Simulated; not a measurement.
System: HfO2.

Input file:

```
crystal:
  lattice:
    - [5.118, 0.0, 0.0]
    - [0.0, 5.1857, 0.0]
    - [-0.8586630598, 0.0, 5.2138671406]
  atoms:
    - { symbol: Hf, position: [0.2755, 0.0397, 0.208] }
    - { symbol: Hf, position: [0.7245, 0.5397, 0.292] }
    - { symbol: Hf, position: [0.7245, 0.9603, 0.792] }
    - { symbol: Hf, position: [0.2755, 0.4603, 0.708] }
    - { symbol: O, position: [0.4487, 0.7581, 0.4801] }
    - { symbol: O, position: [0.5513, 0.2581, 0.0199] }
    - { symbol: O, position: [0.5513, 0.2419, 0.5199] }
    - { symbol: O, position: [0.4487, 0.7419, 0.9801] }
    - { symbol: O, position: [0.0742, 0.3316, 0.3467] }
    - { symbol: O, position: [0.9258, 0.8316, 0.1533] }
    - { symbol: O, position: [0.9258, 0.6684, 0.6533] }
    - { symbol: O, position: [0.0742, 0.1684, 0.8467] }
scf:
  occupations: { method: fixed }
output:
  forces: true
  stress: true
  eigenvalues: true
  write_density: true
  write_potential: true
  elf: true
  volumetric_format: npy
hamiltonian:
  xc: pbesol
basis:
  ecutwfc: 600
kpoints:
  mp_grid: { grid: [4, 4, 4] }
relax:
  f_tol: 0.003
  max_steps: 80
  cell: { stress_tol: 0.05 }
```

Command:

```sh
dft run input.yaml --threads 6 --pin off --max-ram 16384MiB --backend cpu --events-out ev --progress --plain --runs-dir out
```

Below, planes, directions and counts refer to the conventional cell (a = 5.10 Å, b = 5.18 Å, c = 5.27 Å, α = 90.00°, β = 99.62°, γ = 90.00°).

The fields are those of the relaxed geometry.

Space group P2₁/c.

All numbers below come from an electronic-structure code, DFT PBEsol, scalar-relativistic, plane waves, PAW.

### What can the converged valence pseudo-density and electron localisation function tell about the bonding?

Hf–O (2.14 Å): ρ is about 0.67 e/Å³ halfway; the ELF peaks at about 0.85 in the valence shell of O, 0.6 Å from its nucleus, and drops to about 0.15 between the two atoms; no shared electron pair shows on this line.

### Does the calculation make it a metal, or give it a gap?

It is gapped, with a Kohn–Sham gap of 4.0 eV on the k-point mesh (the band edges may lie off the mesh, which would make the gap smaller).

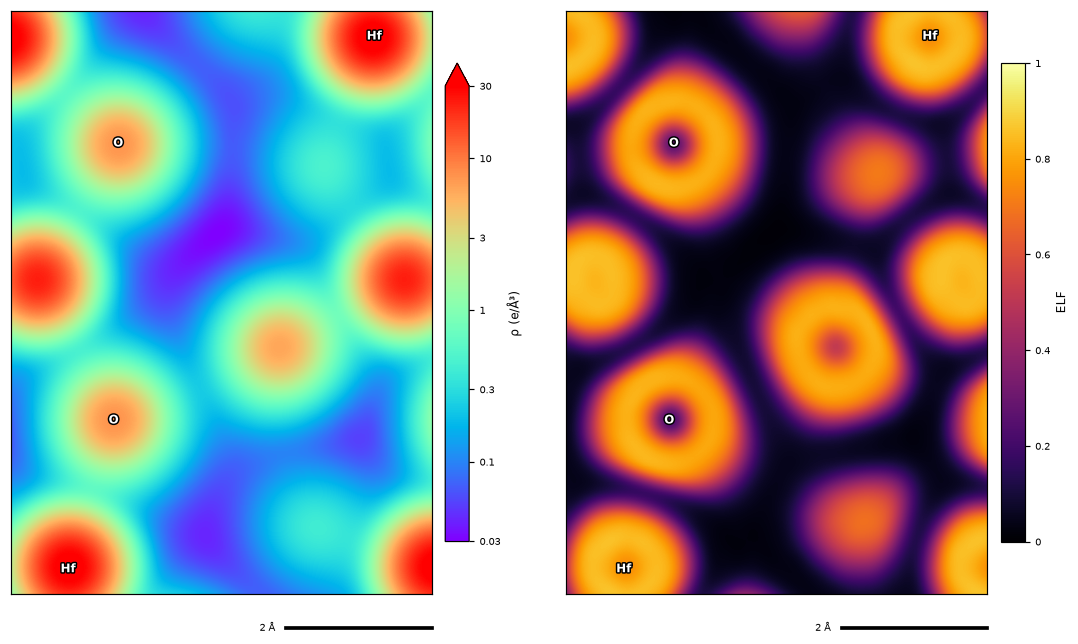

Computed valence pseudo-density and electron localisation function on the (011̄) plane of the conventional cell, in this order. Atoms just off the plane (Hf, 0.3 Å away and O, 0.3 Å away) can leave unmarked features too.

In a PAW calculation such maps are meaningful between the atoms, not at the nuclei.

Run time: the PBEsol cell relaxation behind this (12 atoms in its input) needed 88 s of wall time on 6 threads of Intel Xeon Platinum 8259CL (Skylake/Cascade Lake), with a peak memory of 1.3 GiB. The host was shared, so the time is rough. The program was a development build.
